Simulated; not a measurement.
# C: single-point calculation

- system: C (slab, 24 atoms in the cell)
- method: DFT LDA, scalar-relativistic, plane waves, PAW, PAW set soft_1, no spin polarisation

The structure derives from an entry of the Crystallography Open Database. Figures and captions count atoms from 1; the log counts them from 0 in places.

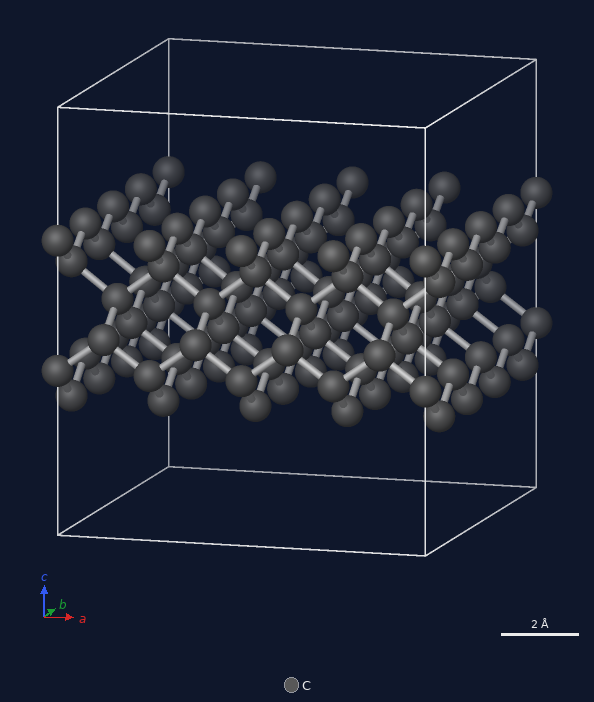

*The structure as given in the input (ball-and-stick view of the 2 × 2 repeat of the cell, with the vacuum cut short, seen slightly off an axis). An atom can appear more than once, as a periodic image.*

Near neighbours in the periodic cell (some may lie outside the picture): C has 2 C at 1.47 to 1.53 Å; C has 4 C at 1.47 to 1.55 Å.

Input file:
```yaml
crystal:
  lattice:
    - [4.9942923272, 0.0, 0.0]
    - [0.0, 4.9942923272, 0.0]
    - [0.0, 0.0, 19.8274759533]
  atoms:
    - { symbol: C, position: [0.0, 0.25, 0.2017402522] }
    - { symbol: C, position: [0.0, 0.75, 0.2017402522] }
    - { symbol: C, position: [0.5, 0.25, 0.2017402522] }
    - { symbol: C, position: [0.5, 0.75, 0.2017402522] }
    - { symbol: C, position: [0.0, 0.0, 0.246268083] }
    - { symbol: C, position: [0.0, 0.5, 0.246268083] }
    - { symbol: C, position: [0.5, 0.0, 0.246268083] }
    - { symbol: C, position: [0.5, 0.5, 0.246268083] }
    - { symbol: C, position: [0.25, 0.0, 0.2907959137] }
    - { symbol: C, position: [0.25, 0.5, 0.2907959137] }
    - { symbol: C, position: [0.75, 0.0, 0.2907959137] }
    - { symbol: C, position: [0.75, 0.5, 0.2907959137] }
    - { symbol: C, position: [0.25, 0.25, 0.3343804187] }
    - { symbol: C, position: [0.25, 0.75, 0.3343804187] }
    - { symbol: C, position: [0.75, 0.25, 0.3343804187] }
    - { symbol: C, position: [0.75, 0.75, 0.3343804187] }
    - { symbol: C, position: [0.0, 0.25, 0.3811128645] }
    - { symbol: C, position: [0.0, 0.75, 0.3811128645] }
    - { symbol: C, position: [0.5, 0.25, 0.3811128645] }
    - { symbol: C, position: [0.5, 0.75, 0.3811128645] }
    - { symbol: C, position: [0.0, 0.0, 0.4199967748] }
    - { symbol: C, position: [0.0, 0.5, 0.4199967748] }
    - { symbol: C, position: [0.5, 0.0, 0.4199967748] }
    - { symbol: C, position: [0.5, 0.5, 0.4199967748] }
basis:
  ecutwfc: 420
kpoints:
  mp_grid: { grid: [6, 6, 1] }
hamiltonian:
  xc: lda
  pseudopotentials: { kind: paw, paw: { folder: soft_1 } }
scf:
  occupations: { method: gaussian, width: 0.05 }
output:
  forces: true
  eigenvalues: true
efield:
  axis: 3
  dipole_correction: true
  ramp_width: 0.04
```

Run as:
```bash
dft run input.yaml --threads 2 --pin off --max-ram 6144MiB --backend cpu --events-out ev --progress --plain --runs-dir out
```

Output:
```
Warning: [file] the record states the generating functional pbe (its physics header spells it `PBE`), which answers neither for hamiltonian.xc's functional nor for the lda family's — results may be inconsistent (PPs are generated against a specific XC)
Engine: dft, aarch64-unknown-linux-gnu
Pseudopotentials: kind: paw
Pseudopotential: C, paw, valence charge 4, recommended cutoff 420 eV (normal), [file]
Functional definition: SPW92
  exchange = slater_x
  correlation = pw_c
Crystal: 24 atoms, lattice volume = 494.556 Å³
Basis set: ecut = 420 eV, 9687 PW (Γ)
Bands: 72, of which v1, the nominal top of the filled ones, is band 48 counted from 1 (47 counted from 0)
Symmetry: 16 space group operations
Space group: Pmm2 (ITA 25), of the structure as read, at distance tolerance 7.9e-5 Å
k-points: 16 of 36
Non-local potential: C, projectors of the file, l = 0: 2, l = 1: 2, l = 2: 1
PAW form: soft (Blöchl's): semilocal exchange-correlation on the pseudo side does not see the compensation charge
PAW frozen core: C, regenerated for the run's functional, and the local potential with it (the file was generated under x = pbe(κ = 0.804, μ = 0.2195149727645171), c = pbe(β = 0.06672455060314922))
PAW one-centre angular grid: C, 110 points (default); XC on 64 Gauss nodes
Initial density: superposition of atomic densities (neutral atoms: chi_scale 0, normalization atom)
Initial wavefunctions: pseudopotential atomic-orbital guess
Functional: x = slater, c = lda
SCF iter   1: F=—  HF=-5809.548653 eV  |F-HF|=—  |Δ(HF+E_count)|=         —  Δρ=7.08e-2  dr2=1.89e1  ethr=3.10e-3  p=0.000 e·Å  D=8.59e-7 V/Å  ΔV_dip=-0.00 eV  dr2_dipole=3.71e-3  V_vac-E_F(+/−)=8.69/8.69 eV  ⟨swp⟩=9.2  Hψ=7158  notcnv=0  defer=113
efield: sawtooth ramp at fractional position 0.7909 (placed from the atoms, in the widest stretch of the axis that holds none; the zero of the levels goes with the place), width 0.0400; the density the first Hamiltonian is built on has a dipole p = 0.000 e·Å; the dipole correction subtracts the counter field D = 8.59e-7 V/Å, which shifts the + side's vacuum level by -0.00 eV against the − side's; the planar-averaged density in the ramp window peaks in size at 7.8e-7 e/Å³
preconditioner: auto → LDOS  [insulator: Δε(μ)=0.070 eV  Ē_g=14.697 eV  σ=0.050 eV  W_gap=0.54  n_scr=84 (ndim 8)  ℏωp=16.4 eV  f_vac=0.610  D(μ)=2.56/eV (n_scr^D=6)  ε∞_Penn≈2.2  β→1.0]
SCF iter   2: F=—  HF=-5803.251366 eV  |F-HF|=—  |Δ(HF+E_count)|=    6.30e0  Δρ=2.21e-2  dr2=2.33e0  ethr=3.10e-3  p=-0.011 e·Å  D=-4.19e-3 V/Å  ΔV_dip=0.08 eV  dr2_dipole=1.71e-1  V_vac-E_F(+/−)=7.76/7.67 eV  ⟨swp⟩=3.1  Hψ=2885  notcnv=0  defer=258
SCF iter   3: F=—  HF=-5802.501363 eV  |F-HF|=—  |Δ(HF+E_count)|=   7.50e-1  Δρ=3.73e-3  dr2=9.88e-2  ethr=2.43e-3  p=0.003 e·Å  D=9.62e-4 V/Å  ΔV_dip=-0.02 eV  dr2_dipole=5.19e-3  V_vac-E_F(+/−)=7.75/7.77 eV  ⟨swp⟩=2.1  Hψ=2168  notcnv=0  defer=250
SCF iter   4: F=—  HF=-5802.483624 eV  |F-HF|=—  |Δ(HF+E_count)|=   1.77e-2  Δρ=1.23e-3  dr2=2.49e-2  ethr=1.03e-4  p=0.012 e·Å  D=4.47e-3 V/Å  ΔV_dip=-0.09 eV  dr2_dipole=3.36e-3  V_vac-E_F(+/−)=7.65/7.74 eV  ⟨swp⟩=2.8  Hψ=2202  notcnv=0  defer=250
SCF iter   5: F=—  HF=-5802.479890 eV  |F-HF|=—  |Δ(HF+E_count)|=   3.73e-3  Δρ=4.98e-4  dr2=4.46e-3  ethr=2.60e-5  p=0.020 e·Å  D=7.18e-3 V/Å  ΔV_dip=-0.14 eV  dr2_dipole=1.06e-3  V_vac-E_F(+/−)=7.55/7.69 eV  ⟨swp⟩=2.9  Hψ=1523  notcnv=0  defer=250
SCF iter   6: F=—  HF=-5802.479168 eV  |F-HF|=—  |Δ(HF+E_count)|=   7.22e-4  Δρ=1.28e-4  dr2=2.85e-4  ethr=4.64e-6  p=0.028 e·Å  D=1.01e-2 V/Å  ΔV_dip=-0.20 eV  dr2_dipole=1.16e-4  V_vac-E_F(+/−)=7.48/7.68 eV  ⟨swp⟩=2.2  Hψ=1409  notcnv=0  defer=250
SCF iter   7: F=—  HF=-5802.479154 eV  |F-HF|=—  |Δ(HF+E_count)|=   1.44e-5  Δρ=4.73e-5  dr2=2.24e-5  ethr=2.97e-7  p=0.031 e·Å  D=1.12e-2 V/Å  ΔV_dip=-0.22 eV  dr2_dipole=1.02e-5  V_vac-E_F(+/−)=7.46/7.68 eV  ⟨swp⟩=2.0  Hψ=1654  notcnv=0  defer=250
SCF iter   8: F=—  HF=-5802.479320 eV  |F-HF|=—  |Δ(HF+E_count)|=   1.66e-4  Δρ=1.72e-5  dr2=2.55e-6  ethr=2.34e-8  p=0.032 e·Å  D=1.17e-2 V/Å  ΔV_dip=-0.23 eV  dr2_dipole=3.18e-7  V_vac-E_F(+/−)=7.45/7.68 eV  ⟨swp⟩=2.6  Hψ=1888  notcnv=0  defer=250
SCF iter   9: F=—  HF=-5802.479320 eV  |F-HF|=—  |Δ(HF+E_count)|=   2.09e-7  Δρ=6.52e-6  dr2=3.12e-7  ethr=2.65e-9  p=0.032 e·Å  D=1.18e-2 V/Å  ΔV_dip=-0.23 eV  dr2_dipole=2.37e-8  V_vac-E_F(+/−)=7.45/7.68 eV  ⟨swp⟩=2.5  Hψ=1699  notcnv=0  defer=250
SCF iter  10: F=-5802.479320 eV  HF=-5802.479320 eV  |F-HF|=9.52e-9  |Δ(HF+E_count)|=   1.31e-8  Δρ=2.59e-6  dr2=2.93e-8  ethr=1.04e-10  p=0.033 e·Å  D=1.19e-2 V/Å  ΔV_dip=-0.24 eV  dr2_dipole=9.75e-10  V_vac-E_F(+/−)=7.45/7.68 eV  ⟨swp⟩=35.2  Hψ=11634  notcnv=0
SCF 1 converged in 10 iterations: F = -5802.479320 eV  dr2 = 2.93e-8
  greatest PAW one-centre occupation: 0.656 electrons in one spin orbital (limit 2), on the C atom at site 23 (counted from 0), in its partial waves of l = 0
```

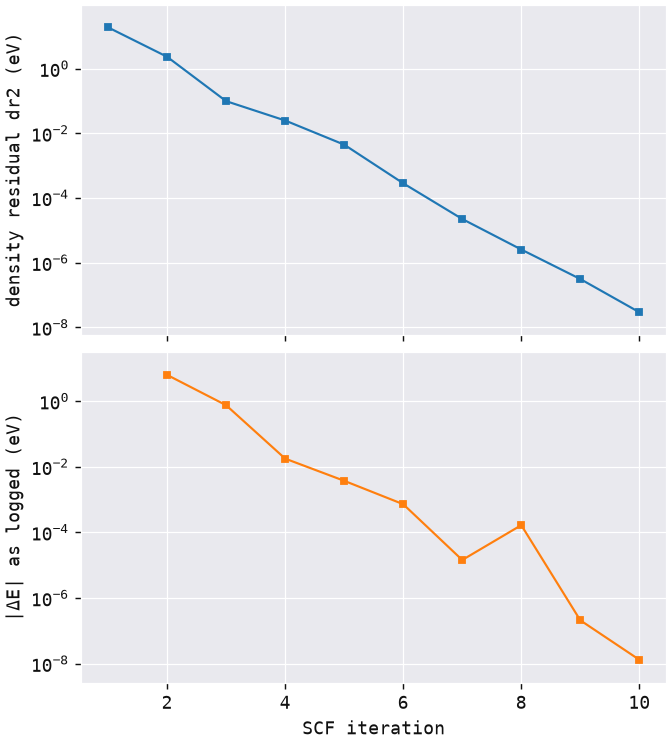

*Convergence of the self-consistent field: density residual dr2 and size of the energy change against the SCF iteration.*

The residual falls at every step.

```
SCF converged after 10 iterations
Free energy (F): -5802.479320 eV
Harris-Foulkes:  -5802.479320 eV  (|F-HF|=9.52e-9)
Internal energy: -5802.466082 eV  (E = F + TS)
E sigma→0 (E₀):  -5802.472701 eV
Entropy (-TS):   -0.013238 eV (-0.552 meV/atom)
Fermi energy:    -1.876079 eV
Dipole field:    D = 0.011919 V/Å  (p = 0.032576 e·Å, saw-weighted, corrected)
Work function:   Φ+ = 7.4477 eV   Φ− = 7.6841 eV
Levels:          The Fermi level and band energies are counted from a zero that moves with the ramp; work functions are not
--- Per-component energies (eV) ---
  E_band       = -960.912287
  E_kinetic    = 2085.623834
  E_local      = -60354.433190  (includes V_loc(G=0)·N_el)
  E_nonlocal   = 584.040884
  E_hartree    = 29146.511729
  E_xc         = -1109.044871
  E_vxc        = -1371.190267  (∫ρ·V_xc dr)
  E_paw        = -2213.828361  (= ΣΔE_a)
  E_vpaw       = -197.951216  (= ΣTr[D̂ρ^β])
  E_aug_tail   = 0.000400  (compensation charges beyond the density's cutoff)
  E_efield     = 0.000194  (sawtooth field / dipole correction)
  E_vefield    = -0.033957  (∫n·V_field dr)
  E_ewald      = 26057.155320
  E_core_change = 1.507979  (= ΣΔE_core)
  E_smearing   = -0.013238  (= −TS)
  E_closure    = -0.000000  (closes the sum)
  Σ components = -5802.479320   (vs F -5802.479320, Δ=0.00e0)
--- Forces (eV/Å), atoms counted from 1 ---
  atom   1  C      0.00000000     0.00000000     2.38064737
  atom   2  C      0.00000000     0.00000000     2.38064737
  atom   3  C      0.00000000     0.00000000     2.38064737
  atom   4  C      0.00000000     0.00000000     2.38064737
  atom   5  C      0.00000000     0.00000000    -2.71378668
  atom   6  C     -0.00000000    -0.00000000    -2.71378668
  atom   7  C      0.00000000    -0.00000000    -2.71378668
  atom   8  C      0.00000000     0.00000000    -2.71378668
  atom   9  C     -0.00000000     0.00000000     0.33039497
  atom  10  C     -0.00000000     0.00000000     0.33039497
  atom  11  C      0.00000000    -0.00000000     0.33039497
  atom  12  C      0.00000000     0.00000000     0.33039497
  atom  13  C      0.00000000     0.00000000     0.05792854
  atom  14  C      0.00000000     0.00000000     0.05792854
  atom  15  C     -0.00000000     0.00000000     0.05792854
  atom  16  C      0.00000000     0.00000000     0.05792854
  atom  17  C      0.00000000    -0.00000000    -0.07239227
  atom  18  C      0.00000000    -0.00000000    -0.07239227
  atom  19  C     -0.00000000    -0.00000000    -0.07239227
  atom  20  C     -0.00000000     0.00000000    -0.07239227
  atom  21  C      0.00000000     0.00000000     0.01842969
  atom  22  C      0.00000000     0.00000000     0.01842969
  atom  23  C      0.00000000     0.00000000     0.01842969
  atom  24  C     -0.00000000     0.00000000     0.01842969
  max |Σ_I F_I| component: 4.89e-3 eV/Å
--- Band table (eV; the first three rows and the last of 16) ---
  k-point 0: bands = ["-22.8108", "-20.0876", "-18.4879", "-18.4360", "-18.3975", "-18.2579", "-16.8422", "-16.0957", "-15.4083", "-15.1147", "-14.4295", "-14.3468", "-14.3298", "-14.0657", "-13.9422", "-12.9579", "-12.2650", "-12.1833", "-11.9644", "-11.8912", "-11.3206", "-9.5991", "-9.5721", "-9.3246", "-8.9015", "-8.6555", "-8.4581", "-7.9205", "-7.4923", "-7.3386", "-7.1096", "-6.6692", "-5.8170", "-5.4902", "-5.2241", "-4.8800", "-4.8658", "-4.6211", "-4.1155", "-3.7960", "-3.4916", "-3.3909", "-3.1974", "-3.0934", "-3.0545", "-2.7540", "-1.9571", "-1.9517", "-1.9173", "-1.7132", "-1.5380", "-0.9641", "0.8234", "2.1035", "2.4993", "2.8682", "3.0199", "3.0441", "4.4950", "5.2946", "5.4452", "5.4746", "5.5469", "5.9475", "6.0203", "6.1230", "6.3131", "6.3180", "6.4623", "6.6505", "6.9868", "6.9995"]
  k-point 1: bands = ["-22.6820", "-19.9650", "-19.6704", "-18.3683", "-18.1364", "-17.6094", "-16.7311", "-15.9775", "-15.8309", "-15.5773", "-15.3222", "-14.2330", "-13.8307", "-13.8241", "-13.2004", "-13.1774", "-12.3742", "-12.0812", "-11.4233", "-11.3093", "-10.4901", "-10.2785", "-9.4710", "-9.2379", "-8.8670", "-8.5327", "-8.4560", "-8.1823", "-8.1174", "-7.3889", "-6.9796", "-6.2961", "-6.1440", "-5.9974", "-5.8045", "-5.3487", "-4.8144", "-4.6757", "-4.3517", "-4.0206", "-3.8474", "-3.4146", "-3.3131", "-3.1470", "-2.6748", "-2.6375", "-2.1242", "-1.8921", "-1.8291", "-1.6452", "-1.5575", "-0.9802", "0.9259", "2.0694", "2.4803", "2.9794", "3.2812", "3.5068", "5.0447", "5.1830", "5.3744", "5.3828", "5.7328", "5.9564", "6.0302", "6.4921", "6.6070", "6.6725", "6.7518", "6.7943", "6.9785", "7.1130"]
  k-point 2: bands = ["-22.2967", "-20.7763", "-19.5998", "-18.2230", "-18.0108", "-17.7732", "-16.6021", "-16.3994", "-16.3480", "-15.6238", "-15.1041", "-14.5820", "-14.2091", "-13.5093", "-12.6757", "-12.1337", "-11.7828", "-11.5809", "-11.0168", "-10.7471", "-10.1000", "-9.5843", "-9.3718", "-9.1959", "-9.0019", "-8.6889", "-8.5707", "-8.5613", "-8.4008", "-7.6733", "-7.1747", "-7.1513", "-7.0861", "-6.1529", "-6.0017", "-5.9502", "-5.7803", "-5.2785", "-4.6383", "-4.2743", "-3.8453", "-3.3091", "-3.1363", "-2.9103", "-2.4601", "-2.4174", "-2.4143", "-1.9721", "-1.9068", "-1.6477", "-1.4465", "-1.1594", "1.2186", "2.0128", "2.3670", "2.7926", "3.8854", "4.7096", "5.2522", "5.2725", "5.4518", "5.9009", "5.9061", "6.3294", "6.3955", "6.7188", "6.8795", "6.9093", "6.9343", "7.0217", "7.0576", "7.1117"]
  k-point 15: bands = ["-20.5206", "-20.5206", "-20.5206", "-20.5206", "-17.9612", "-17.9612", "-17.9612", "-17.9612", "-14.5686", "-14.5686", "-14.5686", "-14.5686", "-12.0169", "-12.0169", "-12.0169", "-12.0169", "-10.5489", "-10.5489", "-10.5489", "-10.5489", "-9.7096", "-9.7096", "-9.7096", "-9.7096", "-9.3783", "-9.3783", "-9.3783", "-9.3783", "-7.7656", "-7.7656", "-7.7656", "-7.7656", "-7.0537", "-7.0537", "-7.0537", "-7.0537", "-6.1299", "-6.1299", "-6.1299", "-6.1299", "-2.8871", "-2.8871", "-2.8871", "-2.8871", "-2.4265", "-2.4265", "-2.4265", "-2.4265", "-0.4618", "-0.4618", "-0.4618", "-0.4618", "0.0260", "0.0260", "0.0260", "0.0260", "5.5429", "5.5429", "5.5429", "5.5429", "7.0877", "7.0877", "7.0877", "7.0877", "7.7292", "7.7292", "7.7292", "7.7292", "8.0321", "8.0321", "8.0321", "8.0321"]
```

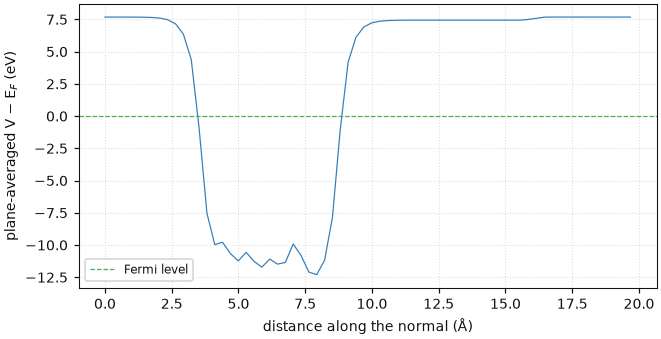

*Plane average of the electrostatic potential energy of an electron across the cell, from the Fermi level.*

The vacuum level lies 7.45 eV above the Fermi level on the upper side and 7.68 eV on the lower.

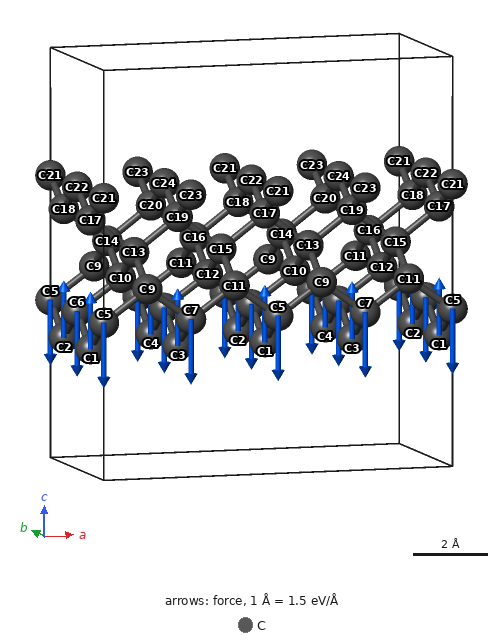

*Forces on the atoms as blue arrows (ball-and-stick view of the 2 × 1 repeat of the cell, with the vacuum cut short, seen slightly off an axis; atoms are numbered from 1 in the order of the input); the smallest are left out.*

The largest act on C5, C6, C7, C8 (2.71 eV/Å); C1, C2, C3, C4 (2.38 eV/Å). The geometry is not a stationary point of this energy.

Results in brief:

- outcome: converged
- electrons treated: 96
- free energy: −5802.4793 eV
- work function, top face: 7.45 eV
- work function, bottom face: 7.68 eV
- Fermi energy: −1.876 eV
- gap on the k-point mesh: none (metallic)
- work function (upper face): 7.45 eV
- largest force (length of the vector): 2.714 eV/Å
- hardware: 2 threads of Arm Neoverse V1, 24 GiB of memory available, shared host
- wall time: 31 s (CPU time 62 s)
- peak memory: 0.85 GiB

Warnings of the run: the PAW datasets were made with another functional.
